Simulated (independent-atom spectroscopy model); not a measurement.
# Characterising Rb2WS4 on paper

Aim: from the formula and density of Rb2WS4, work out its attenuation of X-rays, its X-ray refractive index and its core-loss edges.

Method: independent atoms, textbook formulas over atomic cross sections; no chemical shifts or fine structure; level and line energies, yields and scattering factors come from tables; computed with independent-atom spectroscopy model, version 2.

## 1. What is given

```
formula          : Rb2WS4
density          : 3.678 g/cm³ (from a DFT-relaxed cell)
molar mass       : 483.02 g/mol
atoms per volume : 32.1 per nm³
```

| element | atoms (%) | mass (%) |
| --- | --- | --- |
| Rb | 28.6 | 35.4 |
| W | 14.3 | 38.1 |
| S | 57.1 | 26.5 |

## 2. Attenuation of hard X-rays

Model: mass attenuation by the mixture rule over the Elam, Ravel and Sieber tables (photoabsorption, coherent and incoherent scattering); narrow-beam half-value layer.

Given to the script:

```json
{
  "elements": ["Rb", "W", "S"],
  "counts": [2, 1, 4],
  "density": 3.678,
  "photon_energy": [4.14, 5, 10, 30, 59.54, 80, 300, 331.0, 661.7]
}
```

Units: density in g/cm³, photon_energy in keV.

The script writes no log. Its result record:

```text
status: converged
mass_attenuation [cm^2/g]: [706.07, 435.66, 70.601, 16.322, 2.6269, 3.528, 0.19537, 0.16939, 0.082957]
half_value_layer [mm]: [0.0026691, 0.0043258, 0.026693, 0.11547, 0.71742, 0.53418, 9.646, 11.126, 22.718]
photo_share [%]: [99.296, 98.971, 96.251, 95.261, 86.646, 92.585, 46.616, 41.515, 15.517]
coherent_share [%]: [0.6987, 1.0189, 3.6495, 4.0575, 8.7317, 3.994, 6.6714, 6.3903, 3.435]
incoherent_share [%]: [0.0052783, 0.010019, 0.099293, 0.68156, 4.6221, 3.4212, 46.712, 52.095, 81.048]
```

Linear coefficient and transmission through 1 mm:

| energy (keV) | μ/ρ (cm²/g) | μ (1/cm) | half-value layer (mm) | through 1 mm |
| --- | --- | --- | --- | --- |
| 4.140 | 706 | 2600 | 0.00267 | < 1e-13 |
| 5.000 | 436 | 1600 | 0.00433 | < 1e-13 |
| 10.00 | 70.6 | 260 | 0.0267 | 5.3e-12 |
| 30.00 | 16.3 | 60.0 | 0.115 | 0.0025 |
| 59.54 | 2.63 | 9.66 | 0.717 | 0.38 |
| 80.00 | 3.53 | 13.0 | 0.534 | 0.27 |
| 300.0 | 0.195 | 0.719 | 9.65 | 0.93 |
| 331.0 | 0.169 | 0.623 | 11.1 | 0.94 |
| 661.7 | 0.0830 | 0.305 | 22.7 | 0.97 |

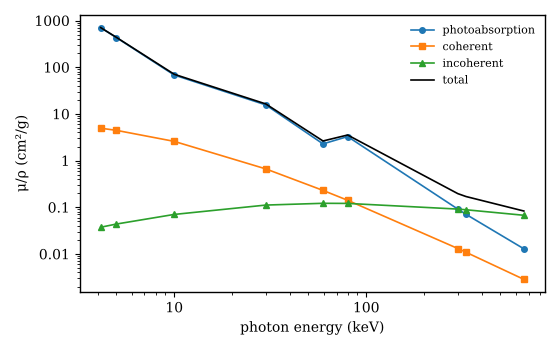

Mass attenuation by process at the energies asked; the lines only join the points, and edges between them don't show.

## 3. Optical constants in the X-ray range

Model: refractive index n = 1 - delta + i beta from Henke atomic scattering factors, independent atoms (rough under about 100 eV); 1/e length of the intensity, critical angle sqrt(2 delta) where beta is under 0.3 delta.

Given to the script:

```json
{
  "elements": ["Rb", "W", "S"],
  "counts": [2, 1, 4],
  "density": 3.678,
  "photon_energy": [91.84, 183.3, 627.0, 866.0, 4510.8, 5414.7, 6930.3, 20100.0]
}
```

Units: density in g/cm³, photon_energy in eV.

The script writes no log. Its result record:

```text
status: converged
delta: [0.017077, 0.0030256, 0.0012669, 0.0007031, 3.2638e-05, 2.2676e-05, 1.3752e-05, 1.6555e-06]
beta: [0.0046984, 0.0079074, 0.00050991, 0.00018972, 4.5265e-06, 2.3332e-06, 9.4544e-07, 8.184e-08]
attenuation_length [um]: [0.22865, 0.068071, 0.3086, 0.6005, 4.8322, 7.8095, 15.058, 59.978]
critical_angle [deg]: [10.589, "-", "-", 2.1486, 0.46292, 0.38585, 0.30048, 0.10425]
electron_density [1/A^3]: 0.97187
```

As a table, with the wavelength and the ratio β/δ:

| energy (eV) | λ (nm) | δ | β | β/δ | 1/e length (μm) |
| --- | --- | --- | --- | --- | --- |
| 91.840 | 13.50 | 0.0171 | 0.00470 | 0.28 | 0.229 |
| 183.30 | 6.764 | 0.00303 | 0.00791 | 2.6 | 0.0681 |
| 627.00 | 1.977 | 0.00127 | 5.10e-04 | 0.40 | 0.309 |
| 866.00 | 1.432 | 7.03e-04 | 1.90e-04 | 0.27 | 0.601 |
| 4510.8 | 0.2749 | 3.26e-05 | 4.53e-06 | 0.14 | 4.83 |
| 5414.7 | 0.2290 | 2.27e-05 | 2.33e-06 | 0.10 | 7.81 |
| 6930.3 | 0.1789 | 1.38e-05 | 9.45e-07 | 0.069 | 15.1 |
| 20100 | 0.06168 | 1.66e-06 | 8.18e-08 | 0.049 | 60.0 |

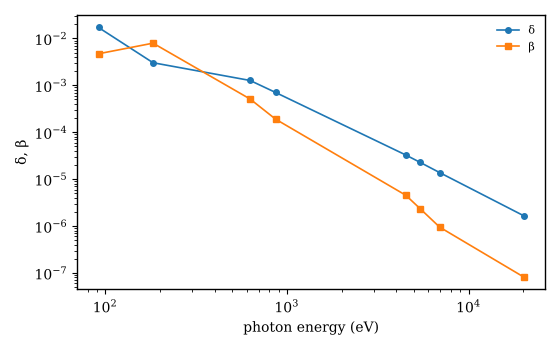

δ and β at the energies asked; the lines only join the points, and edges between them don't show.

## 4. Core-loss edges

Model: core-loss signal of a thin specimen = atoms x partial cross section (first Born, Dirac-Hartree-Slater continuum), each subshell from its own tabulated edge; single scattering, no white lines; K, p, d and f edges from 35 to 3200 eV, the lower partner alone where a pair is split widely.

Given to the script:

```json
{
  "elements": ["Rb", "W", "S"],
  "counts": [2, 1, 4],
  "density": 3.678,
  "beam_energy": 80,
  "collection_angle": 20,
  "window": 200
}
```

Units: density in g/cm³, beam_energy in keV, collection_angle in mrad, window in eV.

The script writes no log. Its result record:

```text
status: converged
edge_element: ["W", "Rb", "S", "Rb", "W", "W", "Rb", "W", "W", "S"]
edge_name: ["O23", "M45", "L23", "M23", "N45", "N23", "L23", "M45", "M3", "K"]
edge_energy [eV]: [36.8, 112.0, 162.5, 239.1, 243.5, 423.6, 1804.0, 1809.0, 2281.0, 2472.0]
edge_cross_section [b]: [256290.0, 187110.0, 99139.0, 16849.0, 11255.0, 3331.2, 517.79, 949.76, 95.389, 57.628]
edge_signal [% of strongest]: [64.628, 94.367, 100.0, 8.4977, 2.8381, 0.84002, 0.26114, 0.2395, 0.024054, 0.058129]
```

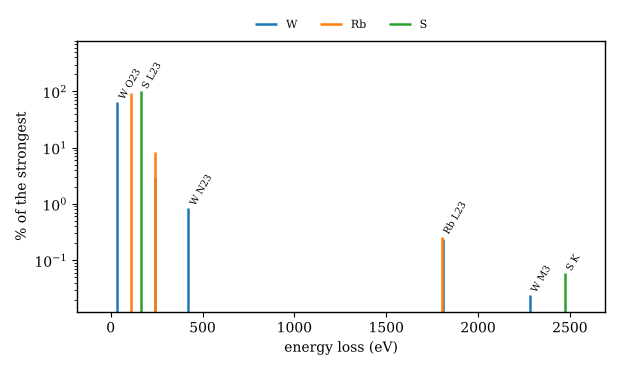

Stick spectrum (EELS), without widths or background.

## 5. Results

| quantity | value |
| --- | --- |
| half-value layer at 4.140 and 661.7 keV | 0.00267 and 22.7 mm |
| δ, β at 20100 eV | 1.66e-06, 8.18e-08 |
| 1/e length at 20100 eV | 60.0 μm |
| critical angle there | 0.104° |
| strongest loss edge | S L23, 162.5 eV |

**Reading.** Absorption leads at 80.00 keV and Compton scattering from 300.0 keV on. μ/ρ rises across an edge between 59.54 and 80 keV. From 91.84 to 20100 eV the 1/e length grows by a factor of 260. The strongest feature of the loss spectrum is S L23 at 162.5 eV. With 29 % of the atoms, Rb carries 38 % of the listed signal. Rb M45 follows closely at 94 %. Rb M23 and W N45 lie only 4.4 eV apart and may overlap. Independent atoms give no chemical shifts, near-edge structure or detector effects.
